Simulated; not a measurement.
## One crystal, many levels of theory: HfS3 (layers cut from the bulk crystal)

Which level of theory is worth its cost for the gap of HfS3 (layers cut from the bulk crystal)?

Main program and level: unnamed code; density functionals, hybrids and G0W0, plane waves, PAW.

### Step 1. The structure

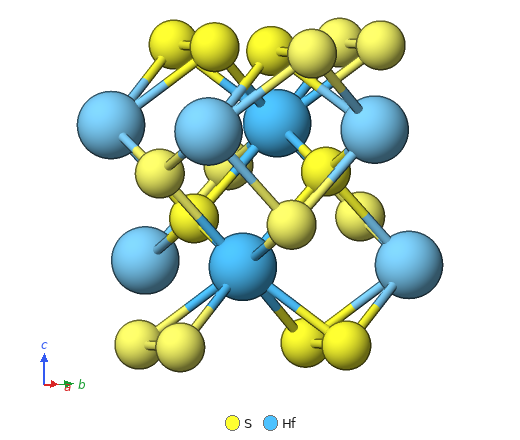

The cell as given, from the side, with the c axis up (sulfur yellow, hafnium blue). Some periodic images of atoms are drawn too.

The cell holds 8 atoms: 6 S and 2 Hf. Cell: a = 4.992 Å, b = 3.539 Å, c = 34.800 Å, α = 90.0°, β = 90.0°, γ = 90.0°. It derives from HfS3. Vacuum lies along c.

The structure was relaxed with PBEsol-D3(BJ). At the settings of the band run the largest force is still 0.07 eV/Å. The runs that relaxed it are not among those shown. Spin-orbit coupling is left out unless a step names it. The Coulomb interaction is cut off across the vacuum.

### Step 2. PBEsol on the 4×6×1 mesh

Levels along a band path, at the cheap level, show where the edges lie and whether the meshes to come will hold them.

This step: DFT, PBEsol, plane waves, PAW; PAW set soft_1.

File input.yaml:

```yaml
crystal:
  lattice:
    - [4.9917651798, 0.0, 0.0]
    - [0.0, 3.5386691292, 0.0]
    - [0.0, 0.0, 34.8]
  atoms:
    - { symbol: S, position: [0.4648247669, 0.75, 0.4163416915] }
    - { symbol: S, position: [0.8839803999, 0.75, 0.4163493427] }
    - { symbol: Hf, position: [0.6743789987, 0.25, 0.4605706274] }
    - { symbol: S, position: [0.1743810998, 0.25, 0.4861492344] }
    - { symbol: S, position: [0.6743778502, 0.75, 0.5138507656] }
    - { symbol: Hf, position: [0.1743799513, 0.75, 0.5394293726] }
    - { symbol: S, position: [0.9647785501, 0.25, 0.5836506573] }
    - { symbol: S, position: [0.3839341831, 0.25, 0.5836583085] }
  periodic: [true, true, false]
kpoints:
  mp_grid: { grid: [4, 6, 1] }
  band_path:
    path: [[0, 0, 0], [0.5, 0, 0], [0.5, 0.5, 0], [0, 0.5, 0], [0, 0, 0]]
    npoints: 10
hamiltonian:
  xc: pbesol
  pseudopotentials: { kind: paw, paw: { folder: soft_1 }, xc_functional: pbe }
scf:
  occupations: { method: fermi_dirac, width: 0.02 }
  n_extra_bands: 6
output:
  eigenvalues: true
  forces: true
  stress: true
  write_density: true
  write_potential: true
  elf: true
  volumetric_format: npy
```

On the command line:

```console
$ dft run input.yaml --threads 4 --pin off --max-ram 17510MiB --backend cpu --events-out ev --progress --plain --runs-dir out
```

Numbers of over 12 decimals in the logs are rounded to 6 here.

The program printed:

```text
scf.n_extra_bands = 6 over 44 filled bands (N_el = 88.0): the run solves 50 bands
Engine: dft, x86_64-unknown-linux-gnu
Pseudopotentials: kind: paw
Pseudopotential: S, paw, valence charge 6, recommended cutoff 420 eV (normal), soft_1/S.paw
Pseudopotential: Hf, paw, valence charge 26, recommended cutoff 420 eV (normal), soft_1/Hf.paw
Functional definition: PBEsol
  exchange = pbesol_x
  correlation = pbesol_c
Crystal: 8 atoms, lattice volume = 614.714 Å³
Basis set: ecut = 420 eV, 12035 PW (Γ), exchange–correlation on 72×48×480 points (8 copies of the dense FFT grid, shifted against one another)
Bands: 50, of which v1, the nominal top of the filled ones, is band 44 counted from 1 (43 counted from 0)
Symmetry: 4 space group operations
Space group: P21/m (ITA 11), of the structure as read, at distance tolerance 8.5e-5 Å
k-points: 12 of 24
Non-local potential: S, projectors of the file, l = 0: 2, l = 1: 2, l = 2: 1
Non-local potential: Hf, projectors of the file, l = 0: 3, l = 1: 2, l = 2: 2, l = 3: 3
PAW form: soft (Blöchl's): semilocal exchange-correlation on the pseudo side does not see the compensation charge
PAW frozen core: S, regenerated for the run's functional, and the local potential with it (the file was generated under x = pbe(κ = 0.804, μ = 0.219515), c = pbe(β = 0.066725))
PAW frozen core: Hf, regenerated for the run's functional, and the local potential with it (the file was generated under x = pbe(κ = 0.804, μ = 0.219515), c = pbe(β = 0.066725))
PAW one-centre angular grid: S, 110 points (default); XC on 64 Gauss nodes
PAW one-centre angular grid: Hf, 590 points (default); XC on 64 Gauss nodes
Initial density: superposition of atomic densities (neutral atoms: chi_scale 0, normalization atom)
Initial wavefunctions: pseudopotential atomic-orbital guess
Functional: x = pbesol(κ = 0.804, μ = 0.123457), c = pbesol(β = 0.046)
SCF iter   1: F=—  HF=-36518.219866 eV  |F-HF|=—  |Δ(HF+E_count)|=         —  Δρ=2.31e-2  dr2=4.38e0  ethr=3.10e-3  ⟨swp⟩=13.7  Hψ=4233  notcnv=0
preconditioner: auto → Resta (q_TF=auto, 1.973 Å⁻¹)  ε∞=2.4  [insulator: Δε(μ)=1.279 eV  Ē_g=10.837 eV  σ=0.020 eV  W_gap=1.00  n_scr=72 (ndim 8)  ℏωp=12.7 eV  f_vac=0.726  D(μ)=0.00/eV (n_scr^D=0)  ε∞_Penn≈2.4  vacuum switching on, ρ_ref=8.5e-3 e/Å³]
SCF iter   2: F=—  HF=-36517.005822 eV  |F-HF|=—  |Δ(HF+E_count)|=    1.21e0  Δρ=1.00e-2  dr2=4.40e-1  ethr=3.10e-3  ⟨swp⟩=4.5  Hψ=1484  notcnv=0  defer=24
SCF iter   3: F=—  HF=-36516.912403 eV  |F-HF|=—  |Δ(HF+E_count)|=   9.34e-2  Δρ=3.83e-3  dr2=8.70e-2  ethr=5.00e-4  ⟨swp⟩=3.1  Hψ=1319  notcnv=0  defer=24
SCF iter   4: F=—  HF=-36516.894562 eV  |F-HF|=—  |Δ(HF+E_count)|=   1.78e-2  Δρ=1.38e-3  dr2=8.70e-3  ethr=9.89e-5  ⟨swp⟩=4.4  Hψ=1442  notcnv=0  defer=24
SCF iter   5: F=—  HF=-36516.894149 eV  |F-HF|=—  |Δ(HF+E_count)|=   4.13e-4  Δρ=2.24e-4  dr2=2.67e-4  ethr=9.89e-6  ⟨swp⟩=3.9  Hψ=1691  notcnv=0  defer=24
SCF iter   6: F=—  HF=-36516.894237 eV  |F-HF|=—  |Δ(HF+E_count)|=   8.83e-5  Δρ=1.22e-4  dr2=2.13e-4  ethr=3.04e-7  ⟨swp⟩=3.2  Hψ=1388  notcnv=0  defer=24
SCF iter   7: F=—  HF=-36516.894227 eV  |F-HF|=—  |Δ(HF+E_count)|=   9.70e-6  Δρ=5.14e-5  dr2=3.82e-5  ethr=2.42e-7  ⟨swp⟩=3.8  Hψ=1351  notcnv=0  defer=24
SCF iter   8: F=—  HF=-36516.894465 eV  |F-HF|=—  |Δ(HF+E_count)|=   2.37e-4  Δρ=1.86e-5  dr2=2.61e-6  ethr=4.34e-8  ⟨swp⟩=3.1  Hψ=972  notcnv=0  defer=24
SCF iter   9: F=—  HF=-36516.894468 eV  |F-HF|=—  |Δ(HF+E_count)|=   3.27e-6  Δρ=3.41e-6  dr2=1.23e-7  ethr=2.97e-9  ⟨swp⟩=3.2  Hψ=1379  notcnv=0  defer=24
SCF iter  10: F=-36516.894468 eV  HF=-36516.894468 eV  |F-HF|=1.64e-9  |Δ(HF+E_count)|=   5.75e-8  Δρ=7.30e-7  dr2=5.24e-9  ethr=1.14e-10  ⟨swp⟩=27.8  Hψ=7619  notcnv=0
SCF 1 converged in 10 iterations: F = -36516.894468 eV  dr2 = 5.24e-9
[...]
NSCF: frozen V_eff on 41 k-points
WARN: The output density's exchange-correlation potential varies sharply where the density is thin. Do not read a vacuum level from v_tot or v_xc, or from such a field of the output density. On a cell that repeats whose density bears no net charge and no dipole along the vacuum's axis use v_es (v_loc + v_h of the components); under efield.dipole_correction with no amplitude use v_es + v_field, which holds any externa [...]
SCF converged after 10 iterations
Free energy (F): -36516.894468 eV
Harris-Foulkes:  -36516.894468 eV  (|F-HF|=1.64e-9)
Internal energy: -36516.894468 eV  (E = F + TS)
E sigma→0 (E₀):  -36516.894468 eV
Fermi energy:    -5.379708 eV
--- Per-component energies (eV) ---
  E_band       = -1687.102719
  E_kinetic    = 1451.764060
  E_local      = -274235.216214  (includes V_loc(G=0)·N_el)
  E_nonlocal   = 343.774291
  E_hartree    = 135970.430057
  E_xc         = -1058.479244
  E_vxc        = -1006.454285  (∫ρ·V_xc dr)
  E_paw        = -18706.681881  (= ΣΔE_a)
  E_vpaw       = -181.810842  (= ΣTr[D̂ρ^β])
  E_aug_tail   = 0.000184  (compensation charges beyond the density's cutoff)
  E_ewald      = 119714.640470
  E_core_change = 2.873809  (= ΣΔE_core)
  E_smearing   = -0.000000  (= −TS)
  E_closure    = 0.000000  (closes the sum)
  Σ components = -36516.894468   (vs F -36516.894468, Δ=0.00e0)
--- Forces (eV/Å), atoms counted from 1 ---
  atom   1  S     -0.00279905    -0.00000000    -0.07164457
  atom   2  S      0.00276972     0.00000000    -0.07190340
  atom   3  Hf     0.00001254     0.00000000    -0.05414851
  atom   4  S     -0.00000309     0.00000000    -0.02018121
  atom   5  S      0.00000309    -0.00000000     0.02018121
  atom   6  Hf    -0.00001254    -0.00000000     0.05414851
  atom   7  S     -0.00276972    -0.00000000     0.07190340
  atom   8  S      0.00279905     0.00000000     0.07164457
  max |Σ_I F_I| component: 2.78e-17 eV/Å
--- 2D stress c σ (N/m, compression-positive) ---
        1.842248      -0.000000       0.000000
       -0.000000       1.840528       0.000000
        0.000000       0.000000       0.000000
  P = ½ c Tr σ = 1.8414 N/m
--- Band table (eV; the first three rows and the last of 12) ---
  k-point 0: bands = [... 40 lower, -6.2826, -6.1429, -5.9533, -5.8995, -4.9467, -4.1284, -2.0009, -1.8962 (-1.8962°), ... 2 higher]
  k-point 1: bands = [... 40 lower, -6.6839, -6.5788, -6.3591, -6.3377, -4.0189, -3.3436, -2.0303, -1.8885, ... 2 higher]
  k-point 2: bands = [... 40 lower, -7.4896, -7.4303, -6.6545, -6.6510, -2.6159, -2.5382, -1.9832, -1.7095, ... 2 higher]
  k-point 11: bands = [... 40 lower, -7.5740, -7.5740, -7.0236, -7.0236, -4.4467, -4.4467, -2.2656, -2.2656, ... 2 higher]
  ° read free of the cell's end (the report's vacuum.weakly_bound_levels)
```

Wall time 9.7 s (4 threads of Intel Xeon 6975P-C (Granite Rapids), shared host); peak memory 1.4 GiB.

The column dr2 measures how far the density is from self-consistency, as an energy; F and HF (Harris–Foulkes) agree once it is small.

Numbers from this step:

```yaml
filled_bands: 44
gap: 0.8548 eV
valence_top_at: k = (0.200, 0.000, 0.000)
conduction_bottom_at: Γ
least_direct_gap: 0.9429 eV
cell_height: 34.8 Å
thickness_between_outer_atoms: 5.823 Å
ionisation_potential_top_face: 5.802 eV
electron_affinity_top_face: 4.947 eV
```

The gap is indirect, with the least direct gap 0.09 eV higher.

### Step 3. PBEsol+SOC on the 6×8×1 mesh

Spin-orbit coupling can split or shift the edges; a non-collinear run measures by how much.

This step: DFT, PBEsol with spin-orbit coupling, plane waves, PAW; PAW set soft_1.

Changes to input.yaml since step 2:

```diff
@@ -16,3 +16,3 @@
 kpoints:
-  mp_grid: { grid: [4, 6, 1] }
+  mp_grid: { grid: [6, 8, 1] }
   band_path:
@@ -22,6 +22,9 @@
   xc: pbesol
-  pseudopotentials: { kind: paw, paw: { folder: soft_1 }, xc_functional: pbe }
+  pseudopotentials: { kind: paw_fr, paw: { folder: soft_1 }, xc_functional: pbe }
 scf:
   occupations: { method: fermi_dirac, width: 0.02 }
-  n_extra_bands: 6
+  n_extra_bands: 12
+magnetization:
+  noncollinear: true
+  spin_orbit: true
 output:
@@ -30,5 +33 @@
   stress: true
-  write_density: true
-  write_potential: true
-  elf: true
-  volumetric_format: npy
```

The program printed:

```text
[...]
non-collinear run that drives no moment, with spin-orbit: no starting moment large enough to seed its density (crystal.atoms[].spin), no starting occupations that ask for one, no magnetisation constraint and no magnetic field, so the semilocal B_xc is pinned to zero
Crystal: 8 atoms, lattice volume = 614.714 Å³
Basis set: ecut = 420 eV, 12035 PW (Γ), exchange–correlation on 72×48×480 points (8 copies of the dense FFT grid, shifted against one another)
Bands: 100, of which v1, the nominal top of the filled ones, is band 88 counted from 1 (87 counted from 0)
Symmetry: 4 space group operations + 4 with time reversal
[...]
k-points: 20 of 48
Projection manifold: j_resolved (fully-relativistic pseudo-atomic orbitals)
[...]
atom   4  S     -0.00000107     0.00000000    -0.00755491
  atom   5  S      0.00000107    -0.00000000     0.00755491
  atom   6  Hf    -0.00001845    -0.00000000     0.04400439
  atom   7  S     -0.03828155    -0.00000000     0.07227257
  atom   8  S      0.03831625     0.00000000     0.07203517
  max |Σ_I F_I| component: 1.39e-17 eV/Å
--- 2D stress c σ (N/m, compression-positive) ---
        1.637049      -0.000000       0.000000
       -0.000000       1.633899       0.000000
        0.000000       0.000000       0.000000
  P = ½ c Tr σ = 1.6355 N/m
--- Band table (eV; the first three rows and the last of 20) ---
  k-point 0: bands = [... 84 lower, -5.9792, -5.9792, -5.8664, -5.8664, -4.9393, -4.9393, -4.1243, -4.1243, ... 8 higher]
  k-point 1: bands = [... 84 lower, -6.2894, -6.2894, -6.1321, -6.1321, -4.3513, -4.3513, -3.5897, -3.5897, ... 8 higher]
  k-point 2: bands = [... 84 lower, -6.5927, -6.5927, -6.5214, -6.5214, -3.3164, -3.3164, -2.9033, -2.9033, ... 8 higher]
  k-point 19: bands = [... 84 lower, -7.0234, -7.0234, -7.0234, -7.0234, -4.4503, -4.4503, -4.4503, -4.4503, ... 8 higher]
[key lines of the parts left out:]
SCF converged after 10 iterations
Magnetization: |M| = 0.0000 μB,  M = (+0.0000, +0.0000, +0.0000) μB
Free energy (F): -36553.393501 eV
Fermi energy:    -5.360644 eV
```

Elapsed: 2.5 min, on 4 threads; peak memory 4.1 GiB; 9.6 min of CPU time.

Numbers from this step:

- filled bands: 88
- gap: 0.8570 eV
- valence top at: k = (0.167, 0.000, 0.000)
- conduction bottom at: Γ
- least direct gap: 0.9271 eV
- cell height: 34.8 Å
- thickness between outer atoms: 5.823 Å
- ionisation potential (top face): 5.796 eV
- electron affinity (top face): 4.939 eV

The gap is that of PBEsol.

### Step 4. HSE06 on the 2×4×1 mesh

HSE06 mixes in a quarter of exact exchange at short range. Exchange couples all pairs of k points, which makes a full band path dear, so levels are read on the mesh and at chosen points.

This step: DFT, HSE06, plane waves, PAW; PAW set soft_1.

Changes to input.yaml since step 3:

```diff
@@ -16,18 +16,24 @@
 kpoints:
-  mp_grid: { grid: [6, 8, 1] }
+  mp_grid: { grid: [2, 4, 1] }
   band_path:
-    path: [[0, 0, 0], [0.5, 0, 0], [0.5, 0.5, 0], [0, 0.5, 0], [0, 0, 0]]
-    npoints: 10
+    path:
+      - [0.0, 0.0, 0.0]
+      - [0.5, 0.0, 0.0]
+      - [0.5, 0.5, 0.0]
+      - [0.0, 0.5, 0.0]
+      - [0.2, 0.0, 0.0]
+      - [0.05, 0.0, 0.0]
+    npoints: 1
 hamiltonian:
-  xc: pbesol
-  pseudopotentials: { kind: paw_fr, paw: { folder: soft_1 }, xc_functional: pbe }
+  xc: hse06
+  pseudopotentials: { kind: paw, paw: { folder: soft_1 } }
 scf:
-  occupations: { method: fermi_dirac, width: 0.02 }
-  n_extra_bands: 12
-magnetization:
-  noncollinear: true
-  spin_orbit: true
+  occupations: { method: fixed }
+  n_extra_bands: 6
+  convergence: { dr2_threshold: 1.0e-10 }
 output:
   eigenvalues: true
-  forces: true
-  stress: true
+  write_density: true
+  write_potential: true
+  elf: true
+  volumetric_format: npy
```

The program printed:

```text
[...]
exact exchange: scf.exx.singularity resolves to wigner_seitz, which cuts the screened interaction at the faces of the exchange supercell's Wigner-Seitz cell, so that each pair interacts once, at the shortest of its separations (the periodic images that this leaves out come, for a point-like exchange hole, to about 0.002 eV on a filled level). The cut falls within the interaction's reach, and what an exchange supercel [...]
[...]
k-point 0: bands = [... 40 lower, -6.8867, -6.7592, -6.5763, -6.5720, -4.5847, -3.6911, -1.6124, -1.3910, ... 2 higher]
  k-point 1: bands = [... 40 lower, -7.7889, -7.5788, -7.3215, -7.1881, -2.8404, -2.3942, -1.4798, -1.3123, ... 2 higher]
  k-point 2: bands = [... 40 lower, -8.6132, -8.6132, -7.4365, -7.4365, -1.7325, -1.7325, -0.9481, -0.9481, ... 2 higher]
  k-point 5: bands = [... 40 lower, -8.3427, -8.3427, -7.7372, -7.7372, -3.9091, -3.9091, -1.8281, -1.8281, ... 2 higher]
  the weakly bound empty levels are not read free of the cell's end (exact_exchange)
[key lines of the parts left out:]
Free energy (F): -36870.081224 eV
Fermi energy:    -6.572005 eV
```

The job ended after 2.8 min (4 threads; peak memory 8.4 GiB; 10 min of CPU time).

Numbers from this step:

```yaml
gap: 1.850 eV
valence_top_at: k = (0.200, 0.000, 0.000)
conduction_bottom_at: Γ
least_direct_gap: 1.967 eV
ionisation_potential_top_face: 6.435 eV
electron_affinity_top_face: 4.585 eV
```

The gap stands +1.00 eV against PBEsol.

### Step 5. PBE0 on the 2×4×1 mesh

PBE0 keeps its quarter of exact exchange at all distances, which suits crystals with ε∞ near 4 best.

This step: DFT, PBE0, plane waves, PAW; PAW set soft_1.

Changes to input.yaml since step 4:

```diff
@@ -27,3 +27,3 @@
 hamiltonian:
-  xc: hse06
+  xc: pbe0
   pseudopotentials: { kind: paw, paw: { folder: soft_1 } }
@@ -32,8 +32,3 @@
   n_extra_bands: 6
-  convergence: { dr2_threshold: 1.0e-10 }
 output:
   eigenvalues: true
-  write_density: true
-  write_potential: true
-  elf: true
-  volumetric_format: npy
```

The program printed:

```text
[...]
Crystal: 8 atoms, lattice volume = 614.714 Å³
Basis set: ecut = 420 eV, 12035 PW (Γ)
Bands: 50, of which v1, the nominal top of the filled ones, is band 44 counted from 1 (43 counted from 0)
Symmetry: 4 space group operations
[...]
k-points: 6 of 8
[...]
SCF iter   8: F=-36865.722821 eV  HF=-36865.722833 eV  |F-HF|=1.15e-5  |Δ(HF+E_count)|=   2.45e-5  Δρ=3.77e-5  dr2=1.47e-5  ethr=5.54e-8  ⟨swp⟩=4.3  Hψ=1035  notcnv=0
[...]
k-point 0: bands = [... 40 lower, -7.2674, -7.1392, -6.9469, -6.9422, -4.2340, -3.3331, -1.2571, -1.0255, ... 2 higher]
  k-point 1: bands = [... 40 lower, -8.1806, -7.9615, -7.7127, -7.5760, -2.4751, -2.0265, -1.1189, -0.9513, ... 2 higher]
  k-point 2: bands = [... 40 lower, -9.0061, -9.0061, -7.8252, -7.8252, -1.3719, -1.3719, -0.5719, -0.5719, ... 2 higher]
  k-point 5: bands = [... 40 lower, -8.7332, -8.7332, -8.1275, -8.1275, -3.5371, -3.5371, -1.4637, -1.4637, ... 2 higher]
  the weakly bound empty levels are not read free of the cell's end (exact_exchange)
[key lines of the parts left out:]
Free energy (F): -36866.652481 eV
Fermi energy:    -6.942244 eV
```

The job ended after 2.4 min (4 threads; peak memory 8.4 GiB).

Numbers from this step:

| Item | Value |
| --- | --- |
| gap | 2.558 eV |
| valence top at | k = (0.200, 0.000, 0.000) |
| conduction bottom at | Γ |
| least direct gap | 2.685 eV |
| ionisation potential (top face) | 6.792 eV |
| electron affinity (top face) | 4.234 eV |

The gap stands +1.70 eV against PBEsol.

(Continued in part 2 of 2.)

[Paths, hosts, dates, memory and timing lines, banners, echoed tables and standing remarks are left out of the program output.]

[Logs are printed without paths, hosts, clocks, repeated set-up lines and the standing remarks that a program may print on its own settings, such as how far it seeks lower states.]

[Runs of the session that timed out or met a known fault of the program may be left out.]

[Cells called generated may have been cut or substituted from an entry of the Crystallography Open Database or the Materials Project.]

[Hosts, paths, dates, database ids (printed as entryN), source tags and the programs' standing remarks are cut or masked in the printed files.]
